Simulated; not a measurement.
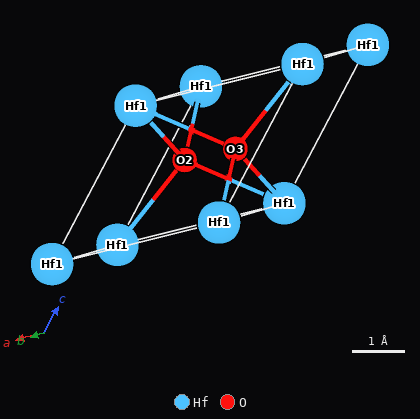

Fig. 1: The structure as given in the input (ball-and-stick view of the reduced cell, seen at an oblique angle; atoms are numbered from 1 in the order of the input). Near neighbours in the crystal (not all of them lie inside the picture): Hf has 8 O at 2.20 Å; O has 4 Hf at 2.20 Å.

Field-gradient calculation, with input and output: HfO$_{2}$

- system: HfO$_{2}$ (3 atoms in the cell)
- method: DFT, PBE, PAW with the program's default frozen-core files, scalar-relativistic, no spin polarisation

The structure derives from an entry of the Crystallography Open Database. It belongs to a series of runs on one base structure; here: equal xx and yy strain of -1 %, PAW files. Figures and captions count atoms from 1; the log counts them from 0 in places.

Output
```
Hf: output.efg is read without spin–orbit coupling, which moves field gradients at and beside such atoms by some per cent and up to a factor of two; PAW files take it under magnetization.noncollinear and magnetization.spin_orbit
Engine: dft, x86_64-unknown-linux-gnu
Pseudopotentials: kind: paw
Pseudopotential: Hf, paw, valence charge 26, recommended cutoff 420 eV (normal), Hf.paw
Pseudopotential: O, paw, valence charge 6, recommended cutoff 420 eV (normal), O.paw
Functional definition: PBE
  parameter kappa = 0.804
  parameter beta = 0.06672455060314922
  exchange = pbe_x(kappa = kappa, mu = beta*pi^2/3)
  correlation = pbe_c(beta = beta)
Crystal: 3 atoms, lattice volume = 32.790 Å³
Basis set: ecut = 420 eV, 625 PW (Γ), exchange–correlation on 50×50×48 points (8 copies of the dense FFT grid, shifted against one another)
Bands: 23, of which v1, the nominal top of the filled ones, is band 19 counted from 1 (18 counted from 0)
Symmetry: 16 space group operations
Space group: I4/mmm (ITA 139), of the structure as read, at distance tolerance 3.2e-5 Å
k-points: 75 of 729
Non-local potential: Hf, projectors of the file, l = 0: 3, l = 1: 2, l = 2: 2, l = 3: 3
Non-local potential: O, projectors of the file, l = 0: 2, l = 1: 2, l = 2: 1
PAW form: soft (Blöchl's): semilocal exchange-correlation on the pseudo side does not see the compensation charge
PAW one-centre angular grid: Hf, 590 points (default); XC on 64 Gauss nodes
PAW one-centre angular grid: O, 110 points (default); XC on 64 Gauss nodes
Initial density: superposition of atomic densities (neutral atoms: chi_scale 0, normalization atom), corrected by the library's trained network
Initial wavefunctions: pseudopotential atomic-orbital guess
Functional: x = pbe(κ = 0.804, μ = 0.2195149727645171), c = pbe(β = 0.06672455060314922)
SCF iter   1: F=—  HF=-16861.403440 eV  |F-HF|=—  |Δ(HF+E_count)|=         —  Δρ=2.43e-3  dr2=1.37e-3  ethr=1.77e-3  ⟨swp⟩=5.0  Hψ=6466  notcnv=0
preconditioner: auto → none  [insulator: Δε(μ)=3.858 eV  Ē_g=18.245 eV  σ=0.010 eV  W_gap=1.00  n_scr=14 (ndim 8)  ℏωp=38.9 eV  f_vac=0.063  D(μ)=0.00/eV (n_scr^D=0)  ε∞_Penn≈5.5]
SCF iter   2: F=—  HF=-16861.404368 eV  |F-HF|=—  |Δ(HF+E_count)|=   9.27e-4  Δρ=1.80e-3  dr2=7.35e-4  ethr=3.61e-6  ⟨swp⟩=2.0  Hψ=3845  notcnv=0
SCF iter   3: F=—  HF=-16861.404297 eV  |F-HF|=—  |Δ(HF+E_count)|=   7.00e-5  Δρ=7.00e-4  dr2=6.28e-5  ethr=1.93e-6  ⟨swp⟩=2.0  Hψ=2930  notcnv=0
SCF iter   4: F=—  HF=-16861.404535 eV  |F-HF|=—  |Δ(HF+E_count)|=   2.37e-4  Δρ=8.91e-5  dr2=1.99e-6  ethr=1.65e-7  ⟨swp⟩=2.0  Hψ=3251  notcnv=0
SCF iter   5: F=—  HF=-16861.404534 eV  |F-HF|=—  |Δ(HF+E_count)|=   5.40e-7  Δρ=5.12e-5  dr2=5.71e-7  ethr=5.23e-9  ⟨swp⟩=2.1  Hψ=2955  notcnv=0
SCF iter   6: F=—  HF=-16861.404534 eV  |F-HF|=—  |Δ(HF+E_count)|=   9.00e-8  Δρ=2.51e-5  dr2=1.06e-7  ethr=1.50e-9  ⟨swp⟩=2.9  Hψ=3019  notcnv=0
SCF iter   7: F=-16861.404534 eV  HF=-16861.404534 eV  |F-HF|=1.08e-8  |Δ(HF+E_count)|=   1.72e-8  Δρ=8.15e-6  dr2=1.79e-8  ethr=2.63e-10  ⟨swp⟩=8.8  Hψ=11990  notcnv=0
SCF 1 converged in 7 iterations: F = -16861.404534 eV  dr2 = 1.79e-8
  greatest PAW one-centre occupation: 0.999 electrons in one spin orbital (limit 2), on the Hf atom at site 0 (counted from 0), in its partial waves of l = 3
```

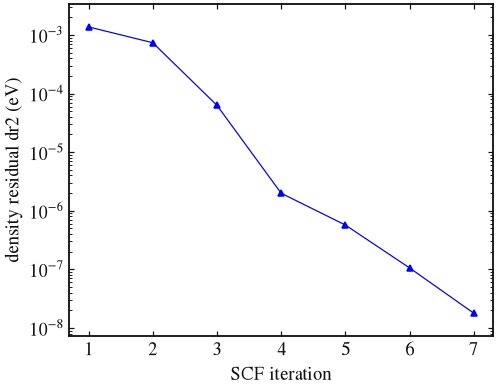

Fig. 2: Convergence of the self-consistent field: density residual dr2 against the SCF iteration. The residual falls at every step.

```
SCF converged after 7 iterations
Free energy (F): -16861.404534 eV
Harris-Foulkes:  -16861.404534 eV  (|F-HF|=1.08e-8)
Internal energy: -16861.404534 eV  (E = F + TS)
E sigma→0 (E₀):  -16861.404534 eV
Fermi energy:    17.832103 eV
--- Per-component energies (eV) ---
  E_band       = 48.368681
  E_kinetic    = 771.691129
  E_local      = -5754.003517  (includes V_loc(G=0)·N_el)
  E_nonlocal   = -1147.318619
  E_hartree    = 2638.764055
  E_xc         = -447.830589
  E_vxc        = -454.932392  (∫ρ·V_xc dr)
  E_paw        = -7242.621377  (= ΣΔE_a)
  E_vpaw       = 1355.408429  (= ΣTr[D̂ρ^β])
  E_aug_tail   = 0.005012  (compensation charges beyond the density's cutoff)
  E_ewald      = -5680.090627
  E_smearing   = -0.000000  (= −TS)
  E_closure    = 0.000000  (closes the sum)
  Σ components = -16861.404534   (vs F -16861.404534, Δ=0.00e0)
--- Forces (eV/Å), atoms counted from 1 ---
  atom   1  Hf    -0.00000000     0.00000000     0.00000000
  atom   2  O      0.00000000     0.00000000     0.00000000
  atom   3  O      0.00000000     0.00000000     0.00000000
  max |Σ_I F_I| component: 1.73e-18 eV/Å
--- Stress (GPa, compression-positive) ---
        4.010781       0.000000       0.000000
        0.000000       4.010781       0.000000
        0.000000       0.000000      -0.576062
  P = ⅓ Tr σ = 2.4818 GPa (24.818 kbar)
--- PAW observables at the nuclei: V_zz in 10²¹ V/m², potentials from the cell's mean, atoms counted from 1 ---
  atom   1  Hf V_zz =    -1.239407   η = 0.0000   by run symmetry: allowed
            electrostatic potential = -14180.516929 V   contact ρ = 7528561.341048 e/Å³
  atom   2  O  V_zz =    +0.356250   η = 0.0000   by run symmetry: allowed
            electrostatic potential = -631.748592 V   contact ρ = 2156.330927 e/Å³
  atom   3  O  V_zz =    +0.356250   η = 0.0000   by run symmetry: allowed
            electrostatic potential = -631.748592 V   contact ρ = 2156.330927 e/Å³
--- Band table (eV; the first three rows and the last of 75) ---
  k-point 0: bands = ["-45.1348", "-13.6720", "-13.6720", "-13.6647", "-2.8064", "0.0202", "4.9725", "4.9725", "4.9736", "5.0382", "5.0384", "5.0384", "5.2427", "10.5719", "10.5719", "10.5828", "15.2263", "15.3594", "15.3594", "19.7384", "19.8493", "21.6681", "26.2701"]
  k-point 1: bands = ["-45.1332", "-13.7236", "-13.6776", "-13.6730", "-2.6440", "-0.0928", "4.9750", "4.9752", "4.9766", "5.0337", "5.0340", "5.0385", "5.2058", "10.6954", "10.6995", "10.9171", "14.9148", "15.0695", "15.1256", "19.9782", "20.0747", "22.1660", "25.7129"]
  k-point 2: bands = ["-45.1291", "-13.8553", "-13.6918", "-13.6884", "-2.2375", "-0.3458", "4.9808", "4.9810", "4.9858", "5.0238", "5.0244", "5.0388", "5.1338", "11.0070", "11.0136", "11.7473", "14.1426", "14.5933", "14.6554", "20.4036", "20.4589", "22.8980", "25.0339"]
  k-point 74: bands = ["-45.1170", "-14.1027", "-13.8174", "-13.7864", "-1.0317", "-0.7586", "4.9948", "4.9971", "5.0001", "5.0088", "5.0109", "5.0124", "5.0516", "9.5904", "12.3210", "12.4960", "14.2380", "14.4310", "15.8109", "19.8766", "21.3847", "22.4505", "23.8002"]
```

File rho_z.tsv
```
# z_ang	rho[e/angstrom^3]
# format = dft-planar-average/11
# lattice	0.000000000	2.531925000	2.557500000
# lattice	2.531925000	0.000000000	2.557500000
# lattice	2.531925000	2.531925000	0.000000000
# sites	3
# site	72	0.000000000	0.000000000	0.000000000
# site	8	1.265962500	1.265962500	1.278750000
# site	8	3.797887500	3.797887500	3.836250000
0.000000	2.611140e0
0.149195	2.488110e0
0.298390	2.172028e0
0.447585	1.780771e0
0.596780	1.419760e0
0.745976	1.137687e0
0.895171	9.297888e-1
1.044366	7.657020e-1
1.193561	6.181420e-1
1.342756	4.807850e-1
1.491951	3.688914e-1
1.641146	3.001898e-1
1.790341	2.781315e-1
1.939536	3.001898e-1
2.088732	3.688914e-1
2.237927	4.807850e-1
2.387122	6.181420e-1
2.536317	7.657020e-1
2.685512	9.297888e-1
2.834707	1.137687e0
2.983902	1.419760e0
3.133097	1.780771e0
3.282292	2.172028e0
3.431488	2.488110e0
```

File v_z.tsv
```
# z_ang	v_es[eV]	v_tot[eV]
# format = dft-planar-average/11
# xc	pbe
# density_cutoff_ev	1680
# datasets	Hf=:simpson_from_first_knot:soft	O=:simpson_from_first_knot:soft
# lattice	0.000000000	2.531925000	2.557500000
# lattice	2.531925000	0.000000000	2.557500000
# lattice	2.531925000	2.531925000	0.000000000
# sites	3
# site	72	0.000000000	0.000000000	0.000000000
# site	8	1.265962500	1.265962500	1.278750000
# site	8	3.797887500	3.797887500	3.836250000
0.000000	6.402842e0	-8.250179e0
0.149195	5.990764e0	-8.585186e0
0.298390	5.318136e0	-8.970985e0
0.447585	5.001185e0	-8.828629e0
0.596780	5.255927e0	-8.001885e0
0.745976	6.201509e0	-6.398289e0
0.895171	7.800528e0	-4.114303e0
1.044366	9.844298e0	-1.297420e0
1.193561	1.204485e1	1.572873e0
1.342756	1.416348e1	4.104612e0
1.491951	1.608298e1	6.439857e0
1.641146	1.766370e1	8.358116e0
1.790341	1.836954e1	9.152836e0
1.939536	1.766370e1	8.358116e0
2.088732	1.608298e1	6.439857e0
2.237927	1.416348e1	4.104612e0
2.387122	1.204485e1	1.572873e0
2.536317	9.844298e0	-1.297420e0
2.685512	7.800528e0	-4.114303e0
2.834707	6.201509e0	-6.398289e0
2.983902	5.255927e0	-8.001885e0
3.133097	5.001185e0	-8.828629e0
3.282292	5.318136e0	-8.970985e0
3.431488	5.990764e0	-8.585186e0
```

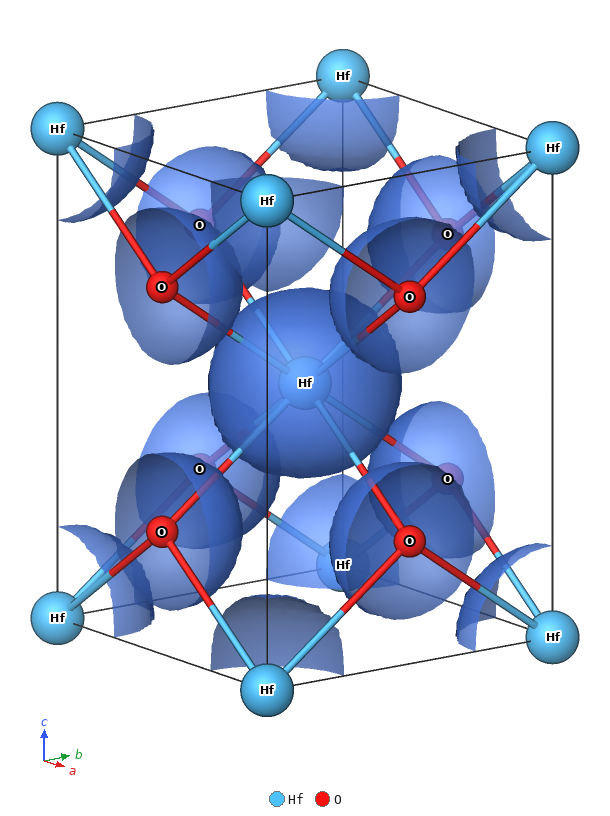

Fig. 3: Isosurface of the valence electron density at 0.8 e/Å³ (blue), seen at an oblique angle. Sticks mark near contacts. The outline is the cell set on symmetry axes. At this value the density breaks into separate islands; it holds about 80 % of the electrons treated as valence (semicore included). It is pinched off along the Hf–O (2.20 Å) contacts. On the grid the lowest density along these lines, outside the cores, is 0.54 e/Å³ (Hf–O, 2.20 Å). The fields are those of the smooth PAW valence density.

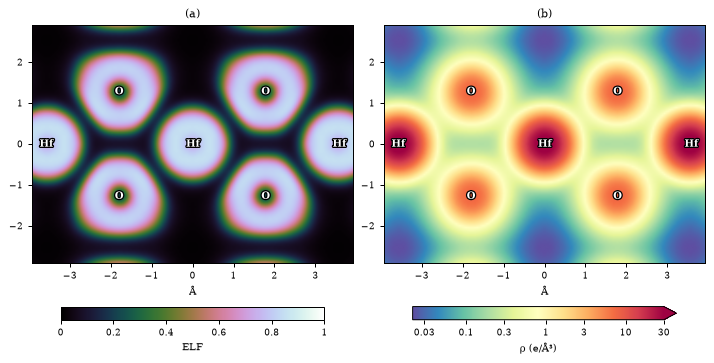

Fig. 4: (a) ELF; (b) valence pseudo-density on the (010) plane of the conventional cell. Hf–O (2.20 Å): ρ is about 0.57 e/Å³ halfway; the ELF peaks at about 0.85 in the valence shell of O, 0.6 Å from its nucleus, and drops to about 0.15 between the two atoms. Away from the nuclei the density in this plane falls to 0.02 e/Å³ at its lowest. The strong features right at Hf lie inside the PAW spheres (semicore, d or f shells) and say nothing about bonding.

This output came from the following input.

Input
```yaml
crystal:
  lattice:
    - [0.0, 2.531925, 2.5575]
    - [2.531925, 0.0, 2.5575]
    - [2.531925, 2.531925, 0.0]
  atoms:
    - { symbol: Hf, position: [0.0, 0.0, 0.0] }
    - { symbol: O, position: [0.25, 0.25, 0.25] }
    - { symbol: O, position: [0.75, 0.75, 0.75] }
kpoints:
  mp_grid: { grid: [9, 9, 9] }
scf:
  occupations: { method: fermi_dirac, width: 0.01 }
hamiltonian:
  xc: pbe
  pseudopotentials: { kind: paw }
output:
  forces: true
  stress: true
  eigenvalues: true
  efg: { contact_densities: true }
  write_density: true
  write_potential: true
  elf: true
  volumetric_format: npy
```

Launched with:
```bash
dft run input.yaml --threads 1 --pin off --max-ram 4096MiB --backend cpu --events-out ev --progress --plain --runs-dir out
```

Results in brief

| quantity | value |
| --- | --- |
| outcome | converged |
| space group (tolerance 0.01 Å) | I4/mmm (139) |
| electrons treated | 38 |
| free energy | −16861.4045 eV |
| Fermi energy | 17.832 eV |
| gap on the k-point mesh | 3.83 eV |
| pressure | 2.48 GPa |
| field gradient V_zz (10²¹ V/m²) | Hf −1.24, O 0.36, O 0.36 |
| largest force (length of the vector) | under 0.001 eV/Å |
| hardware | 1 thread of Intel Xeon (Granite Rapids), 64 GiB of memory available, shared host |
| wall time | 3.3 s |
| peak memory | 0.47 GiB |

Notes

Warnings of the run: the field gradients leave out spin–orbit coupling. Spin–orbit coupling is left out, which matters for Hf.
